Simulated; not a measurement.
# CuMo$_{12}$Te$_{23}$ (charge −1): geometry relaxation (part 1 of 3)

System: CuMo$_{12}$Te$_{23}$ (defect cell, 36 atoms in the cell, total charge −1).
Method: DFT PBE+D3(BJ), scalar-relativistic, plane waves, PAW, spin-polarised.

The structure derives from a Materials Project entry. It belongs to a series of runs on one base structure; here: Cu on a Te site (h), charge -1, atoms relaxed at the host's cell, started again with a moment of 4 μB. Figures and captions count atoms from 1; the log counts them from 0 in places.

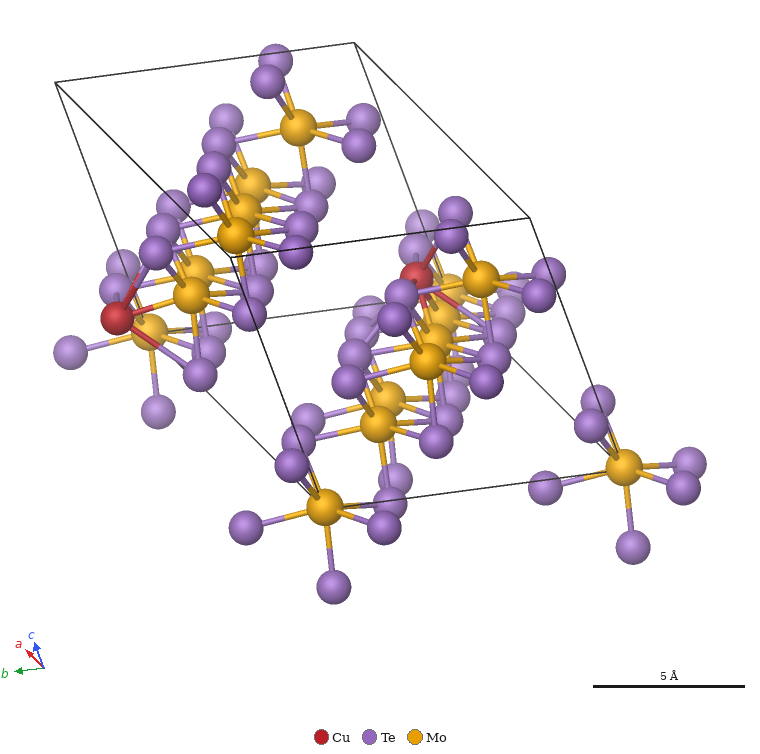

The input geometry (ball-and-stick view of the cell of the calculation, seen at an oblique angle; bonded neighbours outside the cell are drawn too). An atom can appear more than once, as a periodic image.

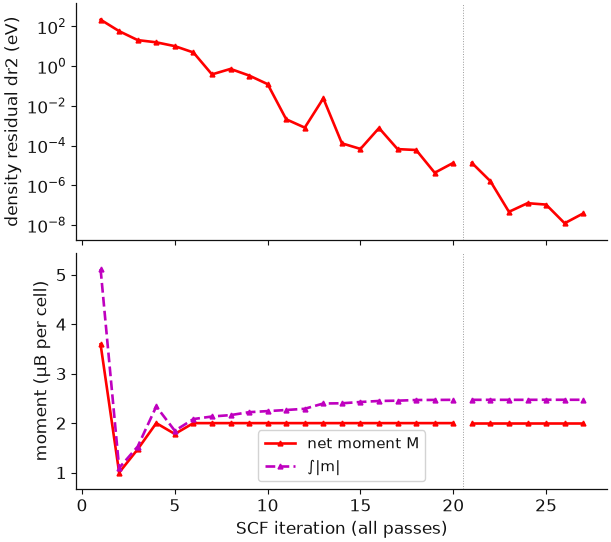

Convergence of the self-consistent field: density residual dr2 and magnetic moment against the SCF iteration. The dotted lines part the SCF passes of the relaxation: geometry steps, rejected trials and re-solves on a re-selected basis. The passes take 20 and 7 iterations. The net moment goes from 3.6 to 2.0 μB per cell, with excursions between 1.0 and 3.6 on the way.

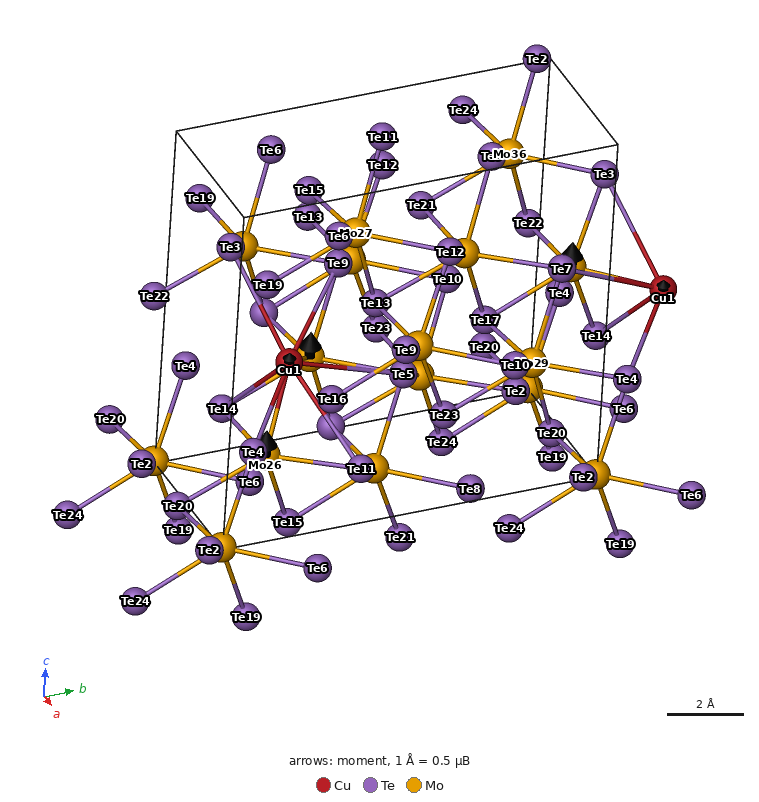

Magnetic moments of the sites as black arrows (ball-and-stick view of the cell of the calculation, seen slightly off an axis; bonded neighbours outside the cell are drawn too; atoms are numbered from 1 in the order of the input); small moments hardly show. The run is collinear, so the axis drawn is arbitrary. Site moments: Mo26, Mo28, Mo34 (0.39 μB); Cu1 (0.15 μB). They are counted near the atoms and needn't add up to the moment of the cell.

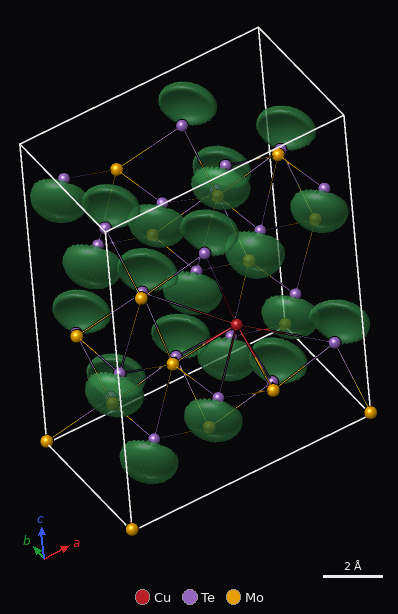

Isosurface of the ELF at 0.7 (green), seen at an oblique angle. Core shells and regions of very low density are left out. Sticks mark near contacts. The outline is the calculation cell. Values along the shortest contacts: Cu–Mo (2.60 Å): the ELF is about 0.30 at the midpoint. Te–Mo (2.70 Å): the ELF is about 0.55 at the midpoint. Core electrons are frozen (PAW), so the fields are smoothed inside the atomic spheres.

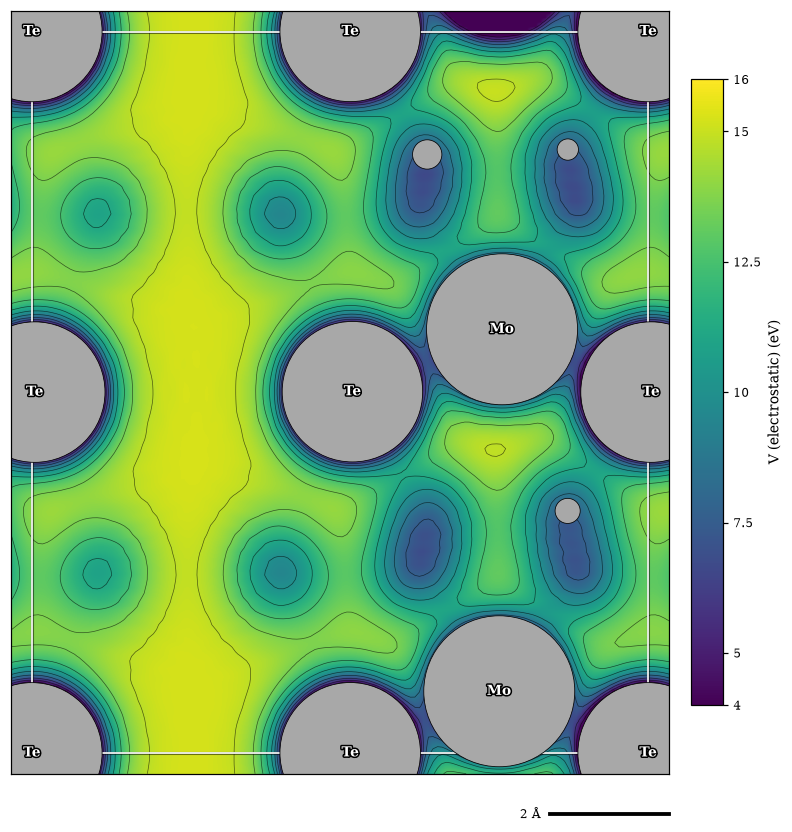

Electrostatic potential energy of an electron on the (011) plane of the calculation cell. Grey discs, where drawn, cover atomic cores. Atoms in the plane: Te and Mo. Outside the cores the potential energy rises away from the atoms and is highest about 2.7 Å from the nearest atoms; outside the discs it spans about 11 eV, and its zero is arbitrary.

The input and output of the run follow.

Input file:
```yaml
crystal:
  lattice:
    - [-6.9904608496, 0.0, -7.6244023615]
    - [3.4952304248, 6.0539166799, -7.6244023615]
    - [3.4952304248, -6.0539166799, -7.6244023615]
  atoms:
    - { symbol: Cu, position: [0.5669392426, 0.2337804718, 0.4007882594], spin: 4.0 }
    - { symbol: Te, position: [0.2482419083, 0.9150607911, 0.0817265812] }
    - { symbol: Te, position: [0.4176468883, 0.0846823057, 0.7408054148] }
    - { symbol: Te, position: [0.9073817061, 0.0844393632, 0.2513838811] }
    - { symbol: Te, position: [0.4178693414, 0.5740237467, 0.251134955] }
    - { symbol: Te, position: [0.07732871, 0.2449042386, 0.9110265159] }
    - { symbol: Te, position: [0.7444126672, 0.9206578689, 0.5779632119] }
    - { symbol: Te, position: [0.5780518967, 0.7442054366, 0.91084318] }
    - { symbol: Te, position: [0.2538679389, 0.4112982793, 0.5778675549] }
    - { symbol: Te, position: [0.0773516393, 0.7440970416, 0.4115771946] }
    - { symbol: Te, position: [0.7446549246, 0.4112044222, 0.0871989057] }
    - { symbol: Te, position: [0.9142866583, 0.5810618258, 0.7477329295] }
    - { symbol: Te, position: [0.7529052421, 0.4196835958, 0.5863683578] }
    - { symbol: Te, position: [0.4215770426, 0.0883224204, 0.2549899508] }
    - { symbol: Te, position: [0.5856103774, 0.2530192291, 0.9188410731] }
    - { symbol: Te, position: [0.085212059, 0.2521899069, 0.419809472] }
    - { symbol: Te, position: [0.5862920642, 0.7519544269, 0.4190581726] }
    - { symbol: Te, position: [0.2519137063, 0.4201634245, 0.0852518993] }
    - { symbol: Te, position: [0.9234667717, 0.0902244417, 0.758245024] }
    - { symbol: Te, position: [0.7532379023, 0.918687307, 0.0854136937] }
    - { symbol: Te, position: [0.4235102584, 0.5915460636, 0.7570997067] }
    - { symbol: Te, position: [0.2516658863, 0.9187183994, 0.586749477] }
    - { symbol: Te, position: [0.9247661791, 0.5903657518, 0.2570096498] }
    - { symbol: Te, position: [0.0878358883, 0.7546868376, 0.9213035165] }
    - { symbol: Mo, position: [0.0017670267, 0.4943163104, 0.5057939143] }
    - { symbol: Mo, position: [0.6687962808, 0.1651015939, 0.1612328305] }
    - { symbol: Mo, position: [0.8276817778, 0.3390624513, 0.8351100274] }
    - { symbol: Mo, position: [0.3276483739, 0.3354426631, 0.3317775558] }
    - { symbol: Mo, position: [0.8281337652, 0.8396561748, 0.3338706748] }
    - { symbol: Mo, position: [0.5004624178, 0.4949157073, 0.0063213683] }
    - { symbol: Mo, position: [0.1727509185, 0.16718346, 0.6617376739] }
    - { symbol: Mo, position: [-0.0004480644, -0.0033537721, 0.0075547479] }
    - { symbol: Mo, position: [0.6722942515, 0.6685617448, 0.6610927646] }
    - { symbol: Mo, position: [0.4982382307, -0.0055958284, 0.5022298818] }
    - { symbol: Mo, position: [0.1741101054, 0.6663873062, 0.1633340654] }
    - { symbol: Mo, position: [0.3298039573, 0.8409371238, 0.8330243161] }
  host:
    lattice:
      - [3.4952304248, 0.0, 0.0]
      - [-1.7476152124, 3.0269583399, 0.0]
      - [0.0, 0.0, 7.6244023615]
    atoms:
      - { symbol: Te, position: [0.3333333333, 0.6666666667, 0.7614150794] }
      - { symbol: Te, position: [0.3333333333, 0.6666666667, 0.2385849206] }
      - { symbol: Mo, position: [0.0, 0.0, 0.0] }
total_charge: -1
basis:
  ecutwfc: 420
  xc_grid: 2
kpoints:
  mp_grid: { grid: [2, 2, 2], shift: [0.5, 0.5, 0.5] }
hamiltonian:
  xc: pbe
  dispersion: d3bj
scf:
  occupations: { method: gaussian, width: 0.01 }
output:
  forces: true
  stress: false
  eigenvalues: true
  populations: true
  charged_corrections:
    defect_position: [0.57952831, 0.24619497, 0.41286164]
    epsilon: [[19.8801, 0.0, 0.0], [0.0, 19.8801, 0.0], [0.0, 0.0, 6.5735]]
  write_density: true
  write_potential: true
  elf: true
  volumetric_format: npy
magnetization:
  spin_polarized: true
relax:
  adjacent_minimum: "off"
  f_tol: 0.025
  max_steps: 45
```

Launch command:
```bash
dft run input.yaml --threads 4 --pin off --max-ram 10240MiB --backend cpu --events-out ev --progress --plain --runs-dir out
```

What the program printed:
```
Engine: dft, x86_64-unknown-linux-gnu
Pseudopotentials: kind: paw
Pseudopotential: Cu, paw, valence charge 19, recommended cutoff 420 eV (normal), Cu.paw
Pseudopotential: Te, paw, valence charge 16, recommended cutoff 420 eV (normal), Te.paw
Pseudopotential: Mo, paw, valence charge 14, recommended cutoff 420 eV (normal), Mo.paw
Functional definition: PBE
  parameter kappa = 0.804
  parameter beta = 0.06672455060314922
  exchange = pbe_x(kappa = kappa, mu = beta*pi^2/3)
  correlation = pbe_c(beta = beta)
Crystal: 36 atoms, lattice volume = 967.987 Å³
Basis set: ecut = 420 eV, 18919 PW (Γ), exchange–correlation on 144×144×144 points (8 copies of the dense FFT grid, shifted against one another)
Bands: 336, of which v1, the nominal top of the filled ones, is band 278 counted from 1 (277 counted from 0)
Symmetry: 1 space group operations
Space group: P1 (ITA 1), of the structure as read, at distance tolerance 9.9e-5 Å
Magnetic group: BNS 1.1 (UNI 1), of the structure as read, at distance tolerance 9.9e-5 Å
k-points: 4 of 8 (time reversal used)
Non-local potential: Cu, projectors of the file, l = 0: 3, l = 1: 2, l = 2: 3, l = 3: 1
Non-local potential: Te, projectors of the file, l = 0: 2, l = 1: 2, l = 2: 2, l = 3: 2
Non-local potential: Mo, projectors of the file, l = 0: 3, l = 1: 2, l = 2: 2, l = 3: 1
PAW form: soft (Blöchl's): semilocal exchange-correlation on the pseudo side does not see the compensation charge
PAW one-centre angular grid: Cu, 590 points (default); XC on 64 Gauss nodes
PAW one-centre angular grid: Te, 590 points (default); XC on 64 Gauss nodes
PAW one-centre angular grid: Mo, 590 points (default); XC on 64 Gauss nodes
Initial density: superposition of atomic densities (chi_scale 0.1, normalization cell)
Starting moments: Σ|m| = 4 μB on 1 of 36 sites
Initial wavefunctions: pseudopotential atomic-orbital guess
Functional: x = pbe(κ = 0.804, μ = 0.2195149727645171), c = pbe(β = 0.06672455060314922)
SCF iter   1: F=—  HF=-226658.625999 eV  |F-HF|=—  |Δ(HF+E_count)|=         —  Δρ=7.51e-2 (↑7.07e-2 ↓7.51e-2)  dr2=2.17e2  dr2_m=1.16e-1  M=3.594 μB ∫|m|=5.115 μB  β_m=1.00  ethr=3.10e-3  ⟨swp⟩=6.0  Hψ=9733  notcnv=0  defer=18
preconditioner: auto → Resta (q_TF=auto, 2.487 Å⁻¹)  ε∞=6.7  [insulator: Δε(μ)=0.024 eV  Ē_g=7.439 eV  σ=0.010 eV  W_gap=0.71  n_scr=246 (ndim 8)  ℏωp=17.8 eV  f_vac=0.091  D(μ)=48.82/eV (n_scr^D=438)  ε∞_Penn≈6.7]
spin=Collinear: Resta preconditioning applied to the charge; magnetization (m = ρ↑ − ρ↓) channel mixes plain (no charge-response kernel on spin).
SCF iter   2: F=—  HF=-226664.730705 eV  |F-HF|=—  |Δ(HF+E_count)|=    6.10e0  Δρ=1.05e-1 (↑2.93e-2 ↓1.05e-1)  dr2=5.73e1  dr2_m=3.61e1  M=1.000 μB ∫|m|=1.094 μB  β_m=0.30  ethr=3.10e-3  ⟨swp⟩=3.9  Hψ=7082  notcnv=0  defer=405
SCF iter   3: F=—  HF=-226651.463940 eV  |F-HF|=—  |Δ(HF+E_count)|=    1.33e1  Δρ=6.37e-2 (↑2.57e-2 ↓6.37e-2)  dr2=2.03e1  dr2_m=1.64e1  M=1.472 μB ∫|m|=1.527 μB  β_m=0.30  ethr=3.10e-3  ⟨swp⟩=3.0  Hψ=6134  notcnv=0  defer=398
SCF iter   4: F=—  HF=-226649.726883 eV  |F-HF|=—  |Δ(HF+E_count)|=    1.74e0  Δρ=3.78e-2 (↑3.78e-2 ↓9.25e-3)  dr2=1.57e1  dr2_m=2.30e0  M=2.000 μB ∫|m|=2.337 μB  β_m=0.30  ethr=3.10e-3  ⟨swp⟩=3.5  Hψ=5645  notcnv=0  defer=400
SCF iter   5: F=—  HF=-226650.368163 eV  |F-HF|=—  |Δ(HF+E_count)|=   6.41e-1  Δρ=4.47e-2 (↑8.88e-3 ↓4.47e-2)  dr2=1.01e1  dr2_m=6.19e0  M=1.781 μB ∫|m|=1.845 μB  β_m=0.30  ethr=2.82e-3  ⟨swp⟩=3.1  Hψ=5728  notcnv=0  defer=408
SCF iter   6: F=—  HF=-226649.324971 eV  |F-HF|=—  |Δ(HF+E_count)|=    1.04e0  Δρ=3.05e-2 (↑6.48e-3 ↓3.05e-2)  dr2=4.85e0  dr2_m=2.96e0  M=2.000 μB ∫|m|=2.082 μB  β_m=0.30  ethr=1.81e-3  ⟨swp⟩=2.0  Hψ=4129  notcnv=0  defer=408
SCF iter   7: F=—  HF=-226648.650702 eV  |F-HF|=—  |Δ(HF+E_count)|=   6.74e-1  Δρ=1.41e-2 (↑9.54e-3 ↓1.41e-2)  dr2=3.81e-1  dr2_m=1.23e0  M=2.000 μB ∫|m|=2.134 μB  β_m=0.30  ethr=8.72e-4  ⟨swp⟩=2.4  Hψ=5392  notcnv=0  defer=398
SCF iter   8: F=—  HF=-226648.768971 eV  |F-HF|=—  |Δ(HF+E_count)|=   1.18e-1  Δρ=1.36e-2 (↑4.66e-3 ↓1.36e-2)  dr2=7.20e-1  dr2_m=7.28e-1  M=2.000 μB ∫|m|=2.162 μB  β_m=0.30  ethr=6.84e-5  ⟨swp⟩=3.4  Hψ=4591  notcnv=0  defer=398
SCF iter   9: F=—  HF=-226648.728508 eV  |F-HF|=—  |Δ(HF+E_count)|=   4.05e-2  Δρ=8.06e-3 (↑8.06e-3 ↓2.05e-3)  dr2=3.35e-1  dr2_m=2.17e-1  M=2.000 μB ∫|m|=2.221 μB  β_m=0.30  ethr=6.84e-5  ⟨swp⟩=3.8  Hψ=5032  notcnv=0  defer=398
SCF iter  10: F=—  HF=-226648.731106 eV  |F-HF|=—  |Δ(HF+E_count)|=   2.60e-3  Δρ=6.05e-3 (↑6.05e-3 ↓2.35e-3)  dr2=1.23e-1  dr2_m=1.54e-1  M=2.000 μB ∫|m|=2.243 μB  β_m=0.30  ethr=6.03e-5  ⟨swp⟩=1.8  Hψ=3087  notcnv=0  defer=398
SCF iter  11: F=—  HF=-226648.735616 eV  |F-HF|=—  |Δ(HF+E_count)|=   4.51e-3  Δρ=3.67e-3 (↑3.35e-3 ↓3.67e-3)  dr2=2.09e-3  dr2_m=1.09e-1  M=2.000 μB ∫|m|=2.265 μB  β_m=0.30  ethr=2.21e-5  ⟨swp⟩=3.1  Hψ=3797  notcnv=0  defer=410
Mixer restart at iter 11: flushing history
spin-set hold released at iteration 11 (site moments contracting): the magnetisation degrees of freedom join the quasi-Newton model from the next iteration; the mixer history was flushed
SCF iter  12: F=—  HF=-226648.745713 eV  |F-HF|=—  |Δ(HF+E_count)|=   1.01e-2  Δρ=2.74e-3 (↑2.56e-3 ↓2.74e-3)  dr2=7.96e-4  dr2_m=6.21e-2  M=2.000 μB ∫|m|=2.290 μB  β_m=0.65  ethr=3.76e-7  ⟨swp⟩=2.0  Hψ=4617  notcnv=0  defer=416
SCF iter  13: F=—  HF=-226648.762145 eV  |F-HF|=—  |Δ(HF+E_count)|=   1.64e-2  Δρ=8.39e-4 (↑6.79e-4 ↓8.39e-4)  dr2=2.37e-2  dr2_m=5.14e-4  M=2.000 μB ∫|m|=2.397 μB  β_m=0.48  ethr=1.43e-7  ⟨swp⟩=3.6  Hψ=5242  notcnv=0  defer=416
SCF iter  14: F=—  HF=-226648.759488 eV  |F-HF|=—  |Δ(HF+E_count)|=   2.66e-3  Δρ=1.81e-4 (↑1.81e-4 ↓1.66e-4)  dr2=1.29e-4  dr2_m=2.49e-4  M=2.000 μB ∫|m|=2.401 μB  β_m=0.73  ethr=1.43e-7  ⟨swp⟩=3.6  Hψ=5129  notcnv=0  defer=416
SCF iter  15: F=—  HF=-226648.759753 eV  |F-HF|=—  |Δ(HF+E_count)|=   2.64e-4  Δρ=1.10e-4 (↑9.68e-5 ↓1.10e-4)  dr2=6.74e-5  dr2_m=8.69e-5  M=2.000 μB ∫|m|=2.427 μB  β_m=0.86  ethr=2.33e-8  ⟨swp⟩=2.4  Hψ=4667  notcnv=0  defer=416
SCF iter  16: F=—  HF=-226648.759981 eV  |F-HF|=—  |Δ(HF+E_count)|=   2.28e-4  Δρ=1.50e-4 (↑1.35e-4 ↓1.50e-4)  dr2=7.60e-4  dr2_m=2.62e-5  M=2.000 μB ∫|m|=2.448 μB  β_m=0.72  ethr=1.21e-8  ⟨swp⟩=3.0  Hψ=4887  notcnv=0  defer=416  recentre
SCF iter  17: F=—  HF=-226648.759919 eV  |F-HF|=—  |Δ(HF+E_count)|=   6.21e-5  Δρ=5.55e-5 (↑2.95e-5 ↓5.55e-5)  dr2=6.59e-5  dr2_m=1.14e-5  M=2.000 μB ∫|m|=2.454 μB  β_m=0.86  ethr=1.21e-8  ⟨swp⟩=2.6  Hψ=4675  notcnv=0  defer=416
SCF iter  18: F=—  HF=-226648.759944 eV  |F-HF|=—  |Δ(HF+E_count)|=   2.49e-5  Δρ=2.99e-5 (↑2.99e-5 ↓2.33e-5)  dr2=5.95e-5  dr2_m=9.92e-7  M=2.000 μB ∫|m|=2.467 μB  β_m=0.66  ethr=1.18e-8  ⟨swp⟩=2.1  Hψ=3329  notcnv=0  defer=416
SCF iter  19: F=—  HF=-226648.759938 eV  |F-HF|=—  |Δ(HF+E_count)|=   5.63e-6  Δρ=1.39e-5 (↑1.20e-5 ↓1.39e-5)  dr2=4.25e-6  dr2_m=3.45e-7  M=2.000 μB ∫|m|=2.469 μB  β_m=0.83  ethr=2.81e-9  ⟨swp⟩=16.2  Hψ=23928  notcnv=0
SCF iter  20: F=-226648.759927 eV  HF=-226648.759940 eV  |F-HF|=1.25e-5  |Δ(HF+E_count)|=   1.95e-6  Δρ=1.24e-5 (↑1.24e-5 ↓1.02e-5)  dr2=1.34e-5  dr2_m=9.02e-8  M=2.000 μB ∫|m|=2.471 μB  ethr=7.64e-10  ⟨swp⟩=9.6  Hψ=17072  notcnv=0
SCF 1 converged in 20 iterations: F = -226648.759927 eV  dr2 = 1.34e-5
  greatest PAW one-centre occupation: 1.000 electrons in one spin orbital (limit 2), on the Cu atom at site 0 (counted from 0), in its partial waves of l = 0
relax step   1: F+E_penalty+E_count = -226648.75992743 eV  Δ(F+E_penalty+E_count) = +0.000e0 eV  max|allowed force component| = 1.655e-2 eV/Å  Δτ_max = 0.0000 Å  (20 SCF iters, dr2 threshold 1.56e-5 eV, accepted)
Initial density: handed on by an earlier stage of this run
Starting moments: Σ|m| = 4 μB on 1 of 36 sites; this step starts from the density that it was given
Initial wavefunctions: those handed on with the density
iter 1 solved again at ethr=2.40e-9 eV; its pass at ethr=3.10e-3 eV (dr2=1.33e-5 eV) is discarded
```

The PBE+D3(BJ) relaxation behind this (36 atoms in its input) needed 3.4 min (wall time) on 4 threads of Intel Xeon 6975P-C (Granite Rapids), with a peak memory of 6.3 GiB. The machine was shared with other jobs. The program was a development build.
